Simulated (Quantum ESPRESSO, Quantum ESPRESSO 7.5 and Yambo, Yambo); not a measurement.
# Sb (buckled honeycomb monolayer): G0W0 with Yambo, start to end

How does a plane-wave GW calculation on Sb (buckled honeycomb monolayer) run from the first input to the gap?

Calculated with Quantum ESPRESSO 7.5 and Yambo 5.3.0; PBE and many-body steps on it, plane waves.

**What was measured.**

- Gap 2.21 eV: optical gap from PL emission peak; photoluminescence, 355 nm excitation; monolayer (antimonene on antimony oxide after hydrogen reduction) (“Ultrathin high-κ antimony oxide single crystals”, 2020, pmc:7237679).

Report form: the programs' logs are mostly left out.

## (1) The starting structure

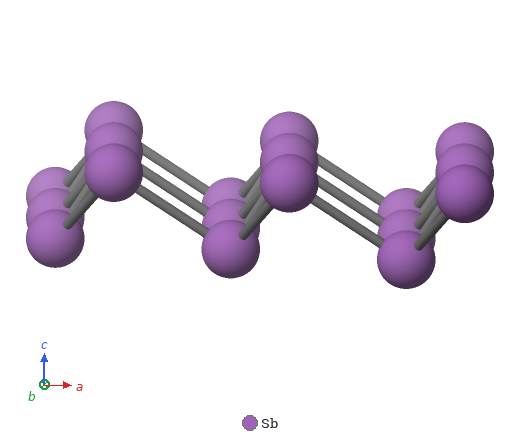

Start, viewed nearly edge on; antimony purple. 3×3×1 cells are drawn.

The cell holds 2 atoms: 2 Sb. Cell: a = 4.027 Å, b = 4.027 Å, c = 14.000 Å, α = 90.0°, β = 90.0°, γ = 120.0°. It derives from  ([{'formula': 'Sb', 'spacegroup': 166, 'source': 'prototype of the bulk crystal'}]). Vacuum lies along c.

The start is a generated structure, not a measured one. Spin-orbit coupling is left out unless a step names it.

## (2) Relaxation

This step: Quantum ESPRESSO 7.5; DFT, PBE, plane waves, norm-conserving pseudopotentials.

Gaps follow bond lengths, so the structure is brought to rest first.

pw.in

```
&control
  calculation = 'vc-relax'
  prefix = 'x'
  outdir = 'o'
  pseudo_dir = 'pseudo'
  forc_conv_thr = 4e-4
  nstep = 60
/
&system
  ibrav = 0
  nat = 2
  ntyp = 1
  ecutwfc = 92.0
  nbnd = 20
  force_symmorphic = .true.
  occupations = 'smearing'
  smearing = 'fd'
  degauss = 0.002
/
&electrons
  conv_thr = 1e-9
  electron_maxstep = 80
  mixing_beta = 0.5
/
&ions
/
&cell
  press_conv_thr = 0.3
  cell_dofree = '2Dxy'
/
ATOMIC_SPECIES
  Sb 121.76 Sb.upf
CELL_PARAMETERS angstrom
  4.0273721000 -0.0000000000 0.0000000000
  -2.0136860500 3.4878065491 0.0000000000
  0.0000000000 0.0000000000 14.0000000000
ATOMIC_POSITIONS crystal
  Sb 0.3333333333 0.6666666667 0.4454420036
  Sb 0.6666666667 0.3333333333 0.5545579964
K_POINTS automatic
  6 6 1 0 0 0
```

On the command line:

```sh
$ OMP_NUM_THREADS=1 mpirun -n 8 pw.x -nk 8 -in pw.in > pw.out
```

It took 2.1 min on 8 MPI ranks of Arm Neoverse V1, shared host; peak memory 1.4 GiB; 16 min of CPU time.

Relaxation path:

| step | energy less that of the first step (eV) | largest force (eV/Å) | volume (Å³) |
| --- | --- | --- | --- |
| 1 | 0.0000 | 1.4286 | 196.65 |
| 2 | -0.0755 | 0.7653 | 197.85 |
| 3 | -0.1118 | 0.0750 | 199.52 |
| 4 | -0.1144 | 0.0660 | 200.26 |
| 5 | -0.1164 | 0.1327 | 201.17 |
| 6 | -0.1185 | 0.1586 | 202.18 |
| 7 | -0.1215 | 0.1573 | 203.70 |
| 8 | -0.1247 | 0.1114 | 205.99 |
| 9 | -0.1257 | 0.0397 | 207.55 |
| 10 | -0.1258 | 0.0140 | 207.56 |
| 11 | -0.1258 | 0.0002 | 207.42 |
| 12 | -0.1258 | 0.0001 | 207.42 |

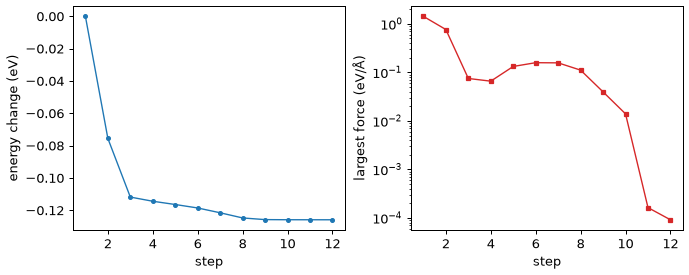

Energy and largest force along the relaxation.

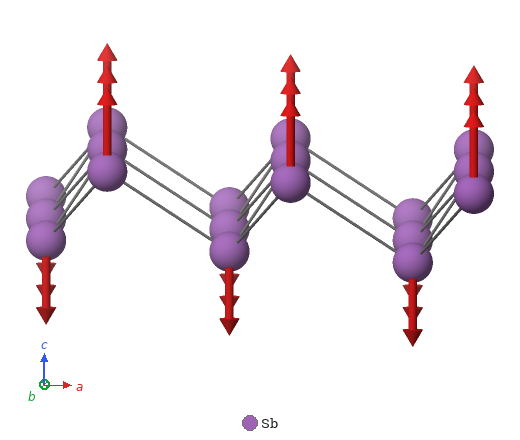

Displacements in the relaxation, exaggerated, measured against the changing cell; the longest in the cell stands for 0.05 Å. 3×3×1 cells are drawn.

| cell as run | before | after | change |
| --- | --- | --- | --- |
| a (Å) | 4.027 | 4.136 | +2.7 % |
| b (Å) | 4.027 | 4.136 | +2.7 % |

The atoms that moved most (Å, along periodic axes as changes of fractional coordinates times the final cell, across vacuum about the mean position):

| atom | dx | dy | dz | length |
| --- | --- | --- | --- | --- |
| Sb1 | 0.000 | 0.000 | -0.051 | 0.051 |
| Sb2 | 0.000 | 0.000 | 0.051 | 0.051 |

The relaxed structure:

```xyz
2
Lattice="4.1362 0.0000 0.0000 -2.0681 3.5820 0.0000 0.0000 0.0000 14.0000" Properties=species:S:1:pos:R:3
Sb    0.0000    2.3880    6.1848
Sb    2.0681    1.1940    7.8152
```

## (3) Ground state

The ground-state density comes first.

This step: DFT, PBE with spin-orbit coupling, plane waves, norm-conserving pseudopotentials.

pw.in

```
&control
  calculation = 'scf'
  prefix = 'x'
  outdir = 'o'
  pseudo_dir = 'pseudo'
  tprnfor = .true.
  tstress = .true.
/
&system
  ibrav = 0
  nat = 2
  ntyp = 1
  ecutwfc = 88.0
  nbnd = 56
  force_symmorphic = .true.
  noncolin = .true.
  lspinorb = .true.
/
&electrons
  conv_thr = 1e-10
  electron_maxstep = 80
  mixing_beta = 0.5
/
ATOMIC_SPECIES
  Sb 121.76 Sb.upf
CELL_PARAMETERS angstrom
  4.1361780447 -0.0000000002 0.0000000000
  -2.0680890222 3.5820352614 0.0000000000
  0.0000000000 0.0000000000 14.0000000000
ATOMIC_POSITIONS crystal
  Sb 0.3333333333 0.6666666667 0.4417690703
  Sb 0.6666666667 0.3333333333 0.5582309297
K_POINTS automatic
  9 9 1 0 0 0
```

Wall time 1.7 min (8 MPI ranks); peak memory 3.3 GiB; 13 min of CPU time.

This step gave:

- total energy: -13764.8847 eV
- gap: 1.069 eV
- k of the valence top: 0, 0, 0
- k of the conduction bottom: 0, 0.3333, 0
- least direct gap: 1.239 eV
- pressure: -0.633 GPa

The gap is indirect, with the least direct gap 0.17 eV higher.

With these pseudopotential files and this cutoff the stress is not reliable, so the pressure is no result.

## (4) Bands along the symmetry lines

The cheap functional maps the bands first; the places of the edges decide which points the dearer methods must see.

pw.in

```
&control
  calculation = 'bands'
  prefix = 'x'
  outdir = 'o'
  pseudo_dir = 'pseudo'
/
&system
  ibrav = 0
  nat = 2
  ntyp = 1
  ecutwfc = 88.0
  nbnd = 58
  force_symmorphic = .true.
  noncolin = .true.
  lspinorb = .true.
/
&electrons
  conv_thr = 1e-9
  electron_maxstep = 80
  diago_full_acc = .true.
  diago_thr_init = 5e-6
/
ATOMIC_SPECIES
  Sb 121.76 Sb.upf
CELL_PARAMETERS angstrom
  4.1361780447 -0.0000000002 0.0000000000
  -2.0680890222 3.5820352614 0.0000000000
  0.0000000000 0.0000000000 14.0000000000
ATOMIC_POSITIONS crystal
  Sb 0.3333333333 0.6666666667 0.4417690703
  Sb 0.6666666667 0.3333333333 0.5582309297
K_POINTS crystal
  25
  0.00000000 0.00000000 0.00000000 1
  0.06250000 0.00000000 0.00000000 1
  0.12500000 0.00000000 0.00000000 1
  0.18750000 0.00000000 0.00000000 1
  0.25000000 0.00000000 0.00000000 1
  0.31250000 0.00000000 0.00000000 1
  0.37500000 0.00000000 0.00000000 1
  0.43750000 0.00000000 0.00000000 1
  0.50000000 0.00000000 0.00000000 1
  0.47916667 0.04166667 0.00000000 1
  0.45833333 0.08333333 0.00000000 1
  0.43750000 0.12500000 0.00000000 1
  0.41666666 0.16666666 0.00000000 1
  0.39583333 0.20833333 0.00000000 1
  0.37500000 0.25000000 0.00000000 1
  0.35416666 0.29166666 0.00000000 1
  0.33333333 0.33333333 0.00000000 1
  0.29166666 0.29166666 0.00000000 1
  0.25000000 0.25000000 0.00000000 1
  0.20833333 0.20833333 0.00000000 1
  0.16666666 0.16666666 0.00000000 1
  0.12500000 0.12500000 0.00000000 1
  0.08333333 0.08333333 0.00000000 1
  0.04166667 0.04166667 0.00000000 1
  0.00000000 0.00000000 0.00000000 1
```

Run time: 1.9 min. Hardware: 8 MPI ranks; peak memory 2.5 GiB.

Numbers from this step:

```yaml
gap: 1.051 eV
k_of_the_valence_top: 0, 0, 0
k_of_the_conduction_bottom: 0.3125, 0, 0
least_direct_gap: 1.239 eV
```

The gap is 1.051 eV, −0.017 eV from the run before at this level.

The electronic bands at the labelled points (eV, zero at the top of the highest filled band):

| point | band 43 | band 44 | band 45 | band 46 | band 47 | band 48 | band 49 | band 50 |
| --- | --- | --- | --- | --- | --- | --- | --- | --- |
| Γ | -0.33 | -0.33 | 0.00 | 0.00 | 1.24 | 1.24 | 2.31 | 2.31 |
| M | -1.97 | -1.97 | -1.51 | -1.51 | 1.39 | 1.39 | 2.27 | 2.27 |
| K | -2.10 | -2.10 | -1.92 | -1.92 | 1.32 | 1.32 | 3.28 | 3.28 |
| Γ | -0.33 | -0.33 | 0.00 | 0.00 | 1.24 | 1.24 | 2.31 | 2.31 |

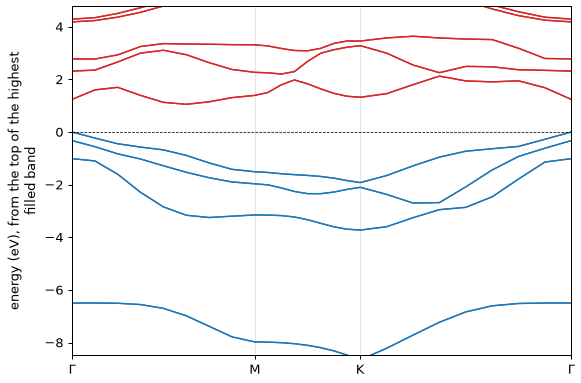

Electronic bands along the path; lines of filled and empty bands in two colours.

## (5) Empty states on the mesh, 6×6×1 mesh, 130 bands

The sums over transitions need many empty states on a uniform mesh; this step solves for them.

pw.in

```
&control
  calculation = 'nscf'
  prefix = 'x'
  outdir = 'o'
  pseudo_dir = 'pseudo'
/
&system
  ibrav = 0
  nat = 2
  ntyp = 1
  ecutwfc = 88.0
  nbnd = 130
  force_symmorphic = .true.
  noncolin = .true.
  lspinorb = .true.
/
&electrons
  conv_thr = 1e-9
  electron_maxstep = 80
  diago_full_acc = .true.
  diago_thr_init = 5e-6
/
ATOMIC_SPECIES
  Sb 121.76 Sb.upf
CELL_PARAMETERS angstrom
  4.1361780447 -0.0000000002 0.0000000000
  -2.0680890222 3.5820352614 0.0000000000
  0.0000000000 0.0000000000 14.0000000000
ATOMIC_POSITIONS crystal
  Sb 0.3333333333 0.6666666667 0.4417690703
  Sb 0.6666666667 0.3333333333 0.5582309297
K_POINTS automatic
  6 6 1 0 0 0
```

On the command line:

```sh
$ OMP_NUM_THREADS=1 mpirun -n 8 pw.x -nk 4 -in pw.in > pw.out
```

Run time: 2.4 min. Hardware: 8 MPI ranks; peak memory 2.3 GiB; 11 min of CPU time.

Numbers from this step:

* gap: 1.069 eV
* k of the valence top: 0, 0, 0
* k of the conduction bottom: 0, 0.3333, 0
* least direct gap: 1.239 eV
* k points computed: 7
* lowest point of the top converged band, above the valence top: 19.10 eV

On this mesh the gap is 1.069 eV.

## (6) Conversion and set-up

This step: Yambo 5.3.0; conversion and set-up on PBE with spin-orbit coupling, plane waves, norm-conserving pseudopotentials.

The states are converted to the many-body program's format and the q mesh is built.

On the command line:

```sh
$ (cd o/x.save; p2y > p2y.log; mv SAVE ../..); yambo > setup.log
```

## (7) Screening and self-energy, 6×6×1 mesh, 130 bands, screening to 68 eV

Now the one-shot GW correction: screening in the RPA, then the self-energy of the levels asked for.

This step: G0W0 on PBE with spin-orbit coupling, plane waves, norm-conserving pseudopotentials.

gw1.in

```
HF_and_locXC
gw0
dyson
ppa
em1d
rim_cut
rim_w
RandQpts= 3000000
RandGvec= 100 RL
CUTGeo= "slab z"
RandGvecW= 9 RL
EXXRLvcs= 88 Ry
VXCRLvcs= 352 Ry
Chimod= "HARTREE"
% BndsRnXp
 1 | 130 |
%
NGsBlkXp= 5 Ry
% LongDrXp
 1 | 1 | 0 |
%
% GbndRnge
 1 | 130 |
%
DysSolver= "n"
ExtendOut
PPAPntXp= 27.21138 eV
% QPkrange
 1 | 1 | 43 | 50 |
 3 | 3 | 43 | 50 |
%
```

On the command line:

```sh
$ OMP_NUM_THREADS=4 mpirun -n 2 yambo -F gw1.in -J gw1 -C gw1 > gw1.log
```

Numbers from this step:

```
G0W0 gap on the points computed              : 1.738 eV
starting gap on the mesh                     : 1.069 eV
k of the valence top                         : 0, 0, 0
k of the conduction bottom                   : 0, 0.3333, 0
least direct G0W0 gap on the computed points : 2.202 eV
Z at the valence top                         : 0.7258
Z at the conduction bottom                   : 0.7276
```

The gap on the mesh goes from 1.07 eV to 1.74 eV, a correction of +0.67 eV.

Limits: finite bands, cutoff and mesh. v1 is the top filled band, c1 the lowest empty one. The levels before and after the correction (eV, zero at the valence-band top of each column):

|  | conduction bottom | valence top |
| --- | --- | --- |
| Kohn-Sham | 1.07 | 0.00 |
| G0W0 | 1.74 | 0.00 |

|  | level | energy (eV) |
| --- | --- | --- |
| Kohn-Sham | Γ v3 | -0.327 |
| Kohn-Sham | Γ v2-v1 | 0.000 |
| Kohn-Sham | Γ c1-c2 | 1.239 |
| Kohn-Sham | Γ c3 | 2.315 |
| Kohn-Sham | (0 0.333 0) v3 | -1.605 |
| Kohn-Sham | (0 0.333 0) v2-v1 | -0.981 |
| Kohn-Sham | (0 0.333 0) c1-c2 | 1.069 |
| Kohn-Sham | (0 0.333 0) c3 | 2.838 |
| G0W0 | Γ v3 | -0.478 |
| G0W0 | Γ v2-v1 | 0.000 |
| G0W0 | Γ c1-c2 | 2.202 |
| G0W0 | Γ c3 | 3.309 |
| G0W0 | (0 0.333 0) v3 | -1.776 |
| G0W0 | (0 0.333 0) v2-v1 | -1.224 |
| G0W0 | (0 0.333 0) c1-c2 | 1.738 |
| G0W0 | (0 0.333 0) c3 | 3.608 |

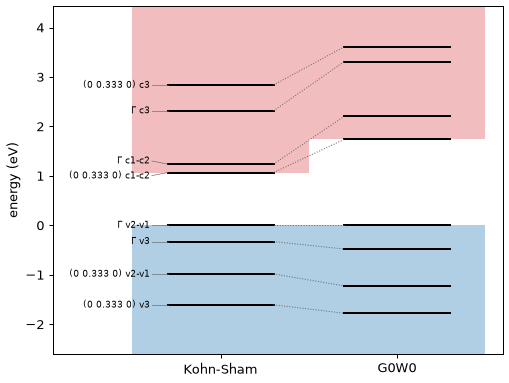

Levels before and after the correction. Shaded: valence and conduction bands.

## (8) Where the time went

Times are wall times on the hardware named with each run. The host was busy with other work, so they are no guide to cost.

| step | time | memory (GiB) |
| --- | --- | --- |
| relaxation | 2.1 min | 1.4 |
| ground state | 1.7 min | 3.3 |
| bands along the symmetry lines | 1.9 min | 2.5 |
| empty states on the mesh | 2.4 min | 2.3 |

## (9) What came out

| Property | Result |
| --- | --- |
| PBE gap | 1.05 eV, indirect |
| G0W0 gap on the mesh | 1.74 eV |
| GW settings | 6×6×1 mesh, 130 bands, screening to 68 eV, Godby-Needs plasmon pole |
| known limits | not at the basis limit |

What this shows: G0W0 moves the gap on the mesh from 1.07 eV to 1.74 eV (+0.67 eV), with Z of 0.73 and 0.73 at the edges. Only 2 of the mesh's irreducible points were corrected, so a valley elsewhere could overtake. The dearest step here is «screening and self-energy». Against experiment, by G0W0@PBE: the direct gap of 2.20 eV lies −0.01 eV from the measured 2.21 eV (exciton, 2020). An exciton line or allowed optical edge lies below the quasiparticle gap by the binding energy; a forbidden edge can push the onset above it. The computed sheet is free-standing; a substrate or cover screens it further and lowers both gap and binding, while the exciton line moves little. The calculation has static nuclei and no excitons; a measured gap holds zero-point and thermal motion, which mostly lowers it. Bands and cutoff are finite, so the gap is not at the basis limit. The miss can reach some tenths of an eV and take either sign; the mesh is an error of its own. In the G0W0 run levels were corrected at 2 k points alone, so a gap called «on the mesh» is the least over those, and an edge elsewhere would be missed.

[Paths, hosts, dates, memory and timing lines, banners, echoed tables and standing remarks are left out of the program output.]

[Logs are printed without paths, hosts, clocks, repeated set-up lines and the standing remarks that a program may print on its own settings, such as how far it seeks lower states.]

[Runs of the session that timed out or met a known fault of the program may be left out.]

[Hosts, paths, dates, database ids (printed as entryN), source tags and the programs' standing remarks are cut or masked in the printed files.]
